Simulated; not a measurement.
# Bands by layer and vacuum level of bilayer T-GeI2, part 3 of 3

How far below the vacuum do the levels of bilayer T-GeI2 lie, and where along the normal do they sit?

DFT, PBEsol, plane-wave PAW, default files, scalar-relativistic (the session's first sound run).

So far, gap on the k-mesh (eV): step 3 (relaxation) 1.95.

**4. Layer-resolved bands, DOS and potential (continued)**

Regions along c: top from 15.0 to 21.6 Å, middle from 10.2 to 15.0 Å.

States with weight above 0.08 nearest the zero at K of the zone, within the window kept, -7.0 to 5.0 eV (levels that the program groups as degenerate share a row):

```csv
E (eV),"weight, total","weight, top","weight, middle"
-3.71,1.00,0.27,0.47
-3.69,2.00,0.75,0.50
-3.48,1.00,0.30,0.39
-2.12,2.00,0.66,0.69
-1.50,2.00,0.57,0.86
-0.82,1.00,0.30,0.39
-0.33,1.00,0.30,0.41
3.07,2.00,0.76,0.48
3.72,1.00,0.34,0.33
3.79,2.00,0.76,0.47
```

States with weight above 0.08 nearest the zero at Γ of the zone, within the window kept, -7.0 to 5.0 eV (levels that the program groups as degenerate share a row):

```csv
E (eV),"weight, total","weight, top","weight, middle"
-1.67,1.00,0.38,0.23
-1.36,2.00,0.38,1.25
-1.26,2.00,0.68,0.64
-1.08,2.00,0.78,0.43
-0.99,2.00,0.50,1.00
-0.89,1.00,0.39,0.21
-0.10,1.00,0.30,0.41
1.95,1.00,0.35,0.30
2.12,1.00,0.33,0.34
2.52,2.00,0.80,0.40
```

States with weight above 0.08 nearest the zero at M of the zone, within the window kept, -7.0 to 5.0 eV (levels that the program groups as degenerate share a row):

```csv
E (eV),"weight, total","weight, top","weight, middle"
-2.73,1.00,0.37,0.26
-2.71,1.00,0.29,0.43
-2.57,1.00,0.35,0.30
-2.14,1.00,0.31,0.38
-1.65,1.00,0.34,0.32
-1.46,1.00,0.30,0.40
-1.37,1.00,0.32,0.37
-1.20,1.00,0.26,0.49
-0.86,1.00,0.31,0.37
2.54,1.00,0.35,0.31
```

The largest force component on a free atom is 0.060 eV/Å, a little over the usual target of 0.03 eV/Å.

**5. With spin–orbit coupling**

This step: DFT, PBEsol, plane-wave PAW, default files, with spin-orbit coupling.

Spin–orbit coupling splits and shifts levels of heavy atoms, so the bands are solved again with spinors.

The input, input.yaml:

```yaml
crystal:
  lattice:
    - [4.1300000002, 0.0, 0.0]
    - [-2.0650000001, 3.5766849178, 0.0]
    - [0.0, 0.0, 25.185]
  atoms:
    - { symbol: I, position: [0.3333333333, 0.6666666667, 0.7004005678] }
    - { symbol: Ge, position: [0.0, 0.0, 0.6310210216] }
    - { symbol: I, position: [0.6666666667, 0.3333333333, 0.5616307522] }
    - { symbol: I, position: [0.3333333333, 0.6666666667, 0.4383692478] }
    - { symbol: Ge, position: [0.0, 0.0, 0.3689789784] }
    - { symbol: I, position: [0.6666666667, 0.3333333333, 0.2995994322] }
kpoints:
  mp_grid: { grid: [6, 6, 1] }
  band_path:
    path:
      - [0.3333333333333, 0.3333333333333, 0.0]
      - [0.0, 0.0, 0.0]
      - [0.5, 0.0, 0.0]
      - [0.3333333333333, 0.3333333333333, 0.0]
    npoints: 20
scf:
  occupations: { method: fermi_dirac, width: 0.02 }
  n_extra_bands: 24
hamiltonian:
  xc: pbesol
  pseudopotentials: { kind: paw_fr }
output:
  forces: true
  write_potential: true
  volumetric_format: []
  fatbands: true
magnetization:
  noncollinear: true
  spin_orbit: true
```

Started as:

```sh
> dft run input.yaml --threads 4 --pin off --max-ram 12288MiB --backend cpu --events-out ev --progress --plain --runs-dir out
```

Numbers of over 12 decimals in the logs are rounded to 6 here.

Log:

```text
[...]
non-collinear run that drives no moment, with spin-orbit: no starting moment large enough to seed its density (crystal.atoms[].spin), no starting occupations that ask for one, no magnetisation constraint and no magnetic field, so the semilocal B_xc is pinned to zero
Crystal: 6 atoms, lattice volume = 372.025 Å³
Basis set: ecut = 420 eV, 7189 PW (Γ), exchange–correlation on 60×60×360 points (8 copies of the dense FFT grid, shifted against one another)
Bands: 120, of which v1, the nominal top of the filled ones, is band 96 counted from 1 (95 counted from 0)
Symmetry: 12 space group operations + 12 with time reversal
[...]
k-points: 7 of 36
Projection manifold: j_resolved (fully-relativistic pseudo-atomic orbitals)
[...]
SCF iter   1: F=—  HF=-38250.234439 eV  |F-HF|=—  |Δ(HF+E_count)|=         —  Δρ=8.28e-3  dr2=3.29e-1  dr2_m=0.00e0 (ungated)  ethr=3.64e-4  |M|=0.00e0 ∫|m|=0.00e0 μB  |m|>n=0.0e0 m-floor=0.0e0 τ_xc=0.0e0  β_m=0.30  ⟨swp⟩=3.7  Hψ=2848  notcnv=0
[...]
spin=Noncollinear: Resta preconditioning applied to the charge; magnetization (m_x, m_y, m_z) channels mix plain (no charge-response kernel on spin).
SCF iter   2: F=—  HF=-38250.184714 eV  |F-HF|=—  |Δ(HF+E_count)|=   4.97e-2  Δρ=5.74e-3  dr2=1.31e-1  dr2_m=0.00e0 (ungated)  ethr=3.42e-4  |M|=0.00e0 ∫|m|=0.00e0 μB  |m|>n=0.0e0 m-floor=0.0e0 τ_xc=0.0e0  β_m=0.56  ⟨swp⟩=2.7  Hψ=516  notcnv=0
[...]
SCF iter   9: F=-38250.163883 eV  HF=-38250.163883 eV  |F-HF|=7.36e-9  |Δ(HF+E_count)|=   7.21e-8  Δρ=1.24e-6  dr2=7.60e-9  dr2_m=0.00e0 (ungated)  ethr=1.04e-10  |M|=0.00e0 ∫|m|=0.00e0 μB  |m|>n=0.0e0 m-floor=0.0e0 τ_xc=0.0e0  ⟨swp⟩=17.7  Hψ=3498  notcnv=0
SCF 1 converged in 9 iterations: F = -38250.163883 eV  dr2 = 7.60e-9
[...]
SCF converged after 9 iterations
Magnetization: |M| = 0.0000 μB,  M = (+0.0000, +0.0000, +0.0000) μB
Absolute magnetization: 0.0000 μB (∫|m|)
  site 0: m = (+0.0000, +0.0000, +0.0000) μB, |m| = 0.0000 μB  (R = 1.22 Å)
  site 1: m = (+0.0000, +0.0000, +0.0000) μB, |m| = 0.0000 μB  (R = 1.22 Å)
  site 2: m = (+0.0000, +0.0000, +0.0000) μB, |m| = 0.0000 μB  (R = 1.22 Å)
  site 3: m = (+0.0000, +0.0000, +0.0000) μB, |m| = 0.0000 μB  (R = 1.22 Å)
  site 4: m = (+0.0000, +0.0000, +0.0000) μB, |m| = 0.0000 μB  (R = 1.22 Å)
  site 5: m = (+0.0000, +0.0000, +0.0000) μB, |m| = 0.0000 μB  (R = 1.22 Å)
Free energy (F): -38250.163883 eV
[...]
Internal energy: -38250.163883 eV  (E = F + TS)
E sigma→0 (E₀):  -38250.163883 eV
Fermi energy:    1.981853 eV
[...]
--- Forces (eV/Å), atoms counted from 1 ---
  atom   1  I      0.00000000    -0.00000000     0.07717600
  atom   2  Ge     0.00000000     0.00000000     0.03279447
  atom   3  I      0.00000000     0.00000000     0.01945453
  atom   4  I      0.00000000    -0.00000000    -0.01945453
  atom   5  Ge    -0.00000000    -0.00000000    -0.03279447
  atom   6  I     -0.00000000     0.00000000    -0.07717600
  max |Σ_I F_I| component: 7.95e-18 eV/Å
--- Band table (eV; the first three rows and the last of 7) ---
  k-point 0: bands = [... 92 lower, 0.3301, 0.3301, 0.9969, 0.9969, 2.8753, 2.8753, 3.0217, 3.0217, ... 20 higher]
  k-point 1: bands = [... 92 lower, 0.8355, 0.8355, 1.0523, 1.0523, 3.2377, 3.2377, 3.5337, 3.5337, ... 20 higher]
  k-point 2: bands = [... 92 lower, 0.1854, 0.1854, 0.5001, 0.5001, 3.5180, 3.5180, 3.8448, 3.8448, ... 20 higher]
  k-point 6: bands = [... 92 lower, 0.1756, 0.1756, 0.6784, 0.6784, 4.0229, 4.0229, 4.0426, 4.0426, ... 20 higher]
```

Run time: 7.3 min. Hardware: 4 threads of Arm Neoverse V1, shared host; peak memory 3.9 GiB.

This step gave:

| Item | Value |
| --- | --- |
| free energy | -38250.1639 eV |
| Fermi energy | 1.982 eV |
| gap on the k-mesh | 1.823 eV |
| gap on the path | 1.815 eV |
| least direct gap on the path | 1.878 eV |
| valence top on path | 0.0085 eV |
| ionisation potential, upper face | 5.453 eV |
| upper vacuum level less the lowest empty level (Kohn–Sham affinity) | 3.630 eV |
| ionisation potential, lower face | 5.453 eV |

Electronic bands along the path, in eV, zero at the valence-band maximum; v1 is the highest filled band, c1 the lowest empty one:

```csv
point,v4,v3,v2,v1,c1,c2,c3,c4
K,-0.88,-0.88,-0.37,-0.37,2.97,2.97,2.99,2.99
Γ,-0.72,-0.72,-0.06,-0.06,1.82,1.82,1.97,1.97
M,-1.23,-1.23,-0.77,-0.77,2.42,2.42,2.78,2.78
K,-0.88,-0.88,-0.37,-0.37,2.97,2.97,2.99,2.99
```

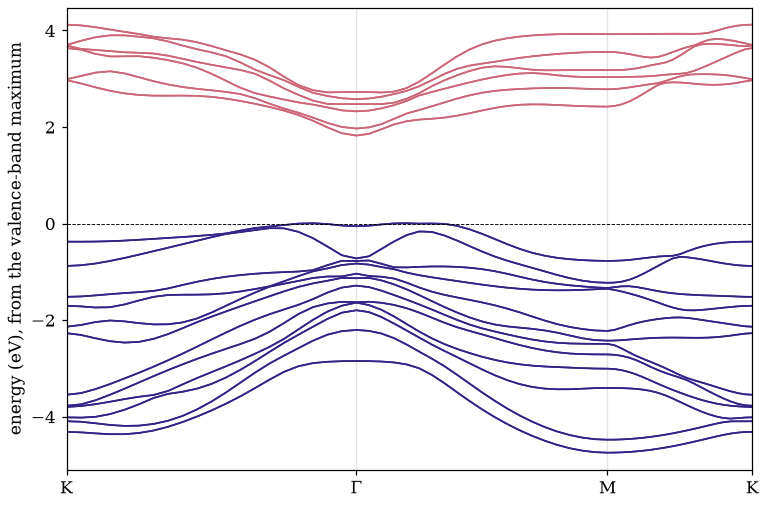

Electronic bands along the path; lines of filled and empty bands in two colours.

Side by side:

```csv
quantity,this run,base run,difference
"ionisation potential, upper face (eV)",5.4526,5.5554,-0.103
upper vacuum level less the lowest empty level (Kohn–Sham affinity) (eV),3.6296,3.6089,0.0207
gap on the k-mesh (eV),1.8230,1.9465,-0.124
```

The two runs differ clearly in the gap on the k-mesh: 1.82 eV against 1.95 eV.

**6. Other settings: scf.lower_state_search = "standard"**

This step: DFT, PBEsol, plane-wave PAW, default files, scalar-relativistic; changed: scf.lower_state_search = "standard".

Some settings are changed to see whether the read-outs move.

Changes to input.yaml since step 5:

```diff
@@ -14,15 +14,9 @@
   mp_grid: { grid: [6, 6, 1] }
-  band_path:
-    path:
-      - [0.3333333333333, 0.3333333333333, 0.0]
-      - [0.0, 0.0, 0.0]
-      - [0.5, 0.0, 0.0]
-      - [0.3333333333333, 0.3333333333333, 0.0]
-    npoints: 20
 scf:
   occupations: { method: fermi_dirac, width: 0.02 }
-  n_extra_bands: 24
+  n_extra_bands: 12
+  lower_state_search: standard
 hamiltonian:
   xc: pbesol
-  pseudopotentials: { kind: paw_fr }
+  pseudopotentials: { kind: paw }
 output:
@@ -31,5 +25,6 @@
   volumetric_format: []
-  fatbands: true
-magnetization:
-  noncollinear: true
-  spin_orbit: true
+  dos:
+    projected: true
+    de: 0.05
+    e_range: [-30, 12]
+    method: { smearing: { sigma: 0.12, scheme: gaussian } }
```

Log:

```text
[...]
Crystal: 6 atoms, lattice volume = 372.025 Å³
Basis set: ecut = 420 eV, 7189 PW (Γ), exchange–correlation on 60×60×360 points (8 copies of the dense FFT grid, shifted against one another)
Bands: 60, of which v1, the nominal top of the filled ones, is band 48 counted from 1 (47 counted from 0)
Symmetry: 12 space group operations
[...]
k-points: 7 of 36
[...]
SCF iter   1: F=—  HF=-38238.080202 eV  |F-HF|=—  |Δ(HF+E_count)|=         —  Δρ=1.28e-3  dr2=1.42e-2  ethr=1.77e-3  ⟨swp⟩=11.1  Hψ=1987  notcnv=0
[...]
SCF iter   8: F=-38238.075798 eV  HF=-38238.075798 eV  |F-HF|=3.84e-8  |Δ(HF+E_count)|=   7.92e-7  Δρ=3.21e-6  dr2=7.16e-8  ethr=1.04e-10  ⟨swp⟩=18.4  Hψ=3557  notcnv=0
SCF 1 converged in 8 iterations: F = -38238.075798 eV  dr2 = 7.16e-8
[...]
SCF converged after 8 iterations
Free energy (F): -38238.075798 eV
[...]
Internal energy: -38238.075798 eV  (E = F + TS)
E sigma→0 (E₀):  -38238.075798 eV
Fermi energy:    1.947191 eV
[...]
--- Forces (eV/Å), atoms counted from 1 ---
  atom   1  I      0.00000000    -0.00000000     0.05986510
  atom   2  Ge     0.00000000     0.00000000     0.03226449
  atom   3  I      0.00000000     0.00000000     0.03690734
  atom   4  I      0.00000000    -0.00000000    -0.03690734
  atom   5  Ge    -0.00000000    -0.00000000    -0.03226449
  atom   6  I      0.00000000     0.00000000    -0.05986510
  max |Σ_I F_I| component: 1.39e-17 eV/Å
--- Band table (eV; the first three rows and the last of 7) ---
  k-point 0: bands = [... 44 lower, -0.0301, -0.0301, 0.0654, 0.8575, 2.9025, 3.0751, 3.4756, 3.4756, ... 8 higher]
  k-point 1: bands = [... 44 lower, -0.1215, 0.0424, 0.7487, 0.9560, 3.2476, 3.5694, 3.7997, 3.9590, ... 8 higher]
  k-point 2: bands = [... 44 lower, -0.3672, -0.1363, 0.0110, 0.3546, 3.5438, 3.8951, 4.1517, 4.2439, ... 8 higher]
  k-point 6: bands = [... 44 lower, -0.5447, -0.5447, 0.1370, 0.6304, 4.0215, 4.0215, 4.6760, 4.7449, ... 8 higher]
```

Run time: 3.5 s. Hardware: 4 threads; peak memory 0.87 GiB; 13 s of CPU time.

Numbers from this step:

```yaml
free_energy: -38238.0758 eV
fermi_energy: 1.947 eV
gap_on_the_k_mesh: 1.947 eV
ionisation_potential_upper_face: 5.555 eV
upper_vacuum_level_less_the_lowest_empty_level_kohn_sham_affinity: 3.609 eV
ionisation_potential_lower_face: 5.555 eV
```

Simulated valence spectra by photon energy, shown to 13 eV, since a deeper line would dwarf them at some energies; the 100 % can be that line's tail at the edge; this run's widths, added to any smearing of the DOS itself: Gaussian 0.2 eV, Lorentzian 0.2 eV plus 0.05 an eV of depth. Table of intensity by binding energy, zero at the valence-band maximum; values in % of the maximum within 13 eV:

```csv
binding energy (eV),21.2 eV,40.8 eV,1486.7 eV,2150 eV,5414.7 eV
0,25.8,26.9,31.7,31.8,25.8
2,94.3,96.0,92.5,91.8,70.8
4,37.6,33.9,39.8,38.8,29.1
6,2.19,3.00,5.28,5.17,4.47
8,6.10,13.1,27.2,27.5,25.1
10,0.473,1.70,5.45,5.38,5.32
12,-,18.0,78.4,82.1,89.1
```

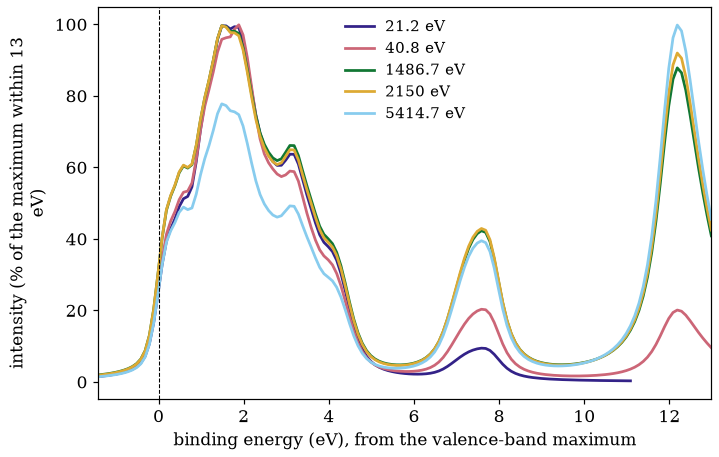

Intensity against binding energy.

Spectra as before, but with a recipe of its own (widths, and in some runs the light), which changes peak heights and what is resolved: Gaussian 0.2 eV, Lorentzian 0.2 eV plus 0.05 times the binding energy, linear light, analyser at 0°, emission 60° from the normal, Fermi edge at 20 K; some photon energies differ too.

The ionisation potential, upper vacuum level less the lowest empty level (Kohn–Sham affinity) and gap on the k-mesh move by 0.00 eV at most against the base run, and the converged energy is the same to the last digits.

**7. Summary of results**

```json
{"ionisation potential": "5.56 eV", "electron affinity (Kohn–Sham)": "3.61 eV"}
```

The valence top of bilayer T-GeI2 lies 5.56 eV below the vacuum and the lowest empty level 3.61 eV without spin–orbit coupling (5.45 and 3.63 eV with it). The gap on the path is indirect, from a point between K and Γ to Γ; with spin–orbit coupling it is indirect, from a point between K and Γ to Γ, 1.81 eV. The scalar-relativistic gap is 0.17 eV wider than in the crystal as given, the usual direction, since the bands that disperse along the stacking narrow in few sheets; relaxation of the sheet may add to it. At 21.2 eV the valence spectrum has its highest listed peaks within 10.7 eV at 0.6 eV (I 5p), 1.5 eV (I 5p), 1.9 eV (I 5p), 3.2 eV (I 5p) and 4.1 eV (I 5p). At 1486.7 eV the valence spectrum has its highest listed peaks within 13 eV at 1.5 eV (I 5p), 1.9 eV (I 5p), 3.2 eV (I 5p), 7.8 eV (Ge 4s) and 12.2 eV (I 5s), and the deeper Ge 3d line at 24.3 eV is higher still (without the spin–orbit splitting that a measurement shows). The shell named is the one with most of the intensity, cross sections included, not always the one with most states there. In the main run, from 1486.7 eV towards hard X-rays the I 5s share grows by 19 points, as its cross section falls more slowly with photon energy than those of the shells it gains on. With spin-orbit coupling on, the ionisation potential moves from 5.56 to 5.45 eV. The in-plane lattice is the parent's, not this functional's own, and band edges are sensitive to such strain. Semilocal functionals put filled localised shells such as Ge 3d too near the top of the filled states. The affinity uses the Kohn–Sham gap, which is too small, so the true affinity is lower and the true ionisation potential usually higher.

[Logs are printed without paths, hosts, clocks, repeated set-up lines and the standing remarks that a program may print on its own settings, such as how far it seeks lower states.]

[Hosts, paths, dates, database ids (printed as entryN), source tags and the programs' standing remarks are cut or masked in the printed files.]

[Maps of the electrostatic potential energy from the program leave out the sawtooth potential of an applied field or a dipole correction, so their vacuum need not be flat; work functions include it.]
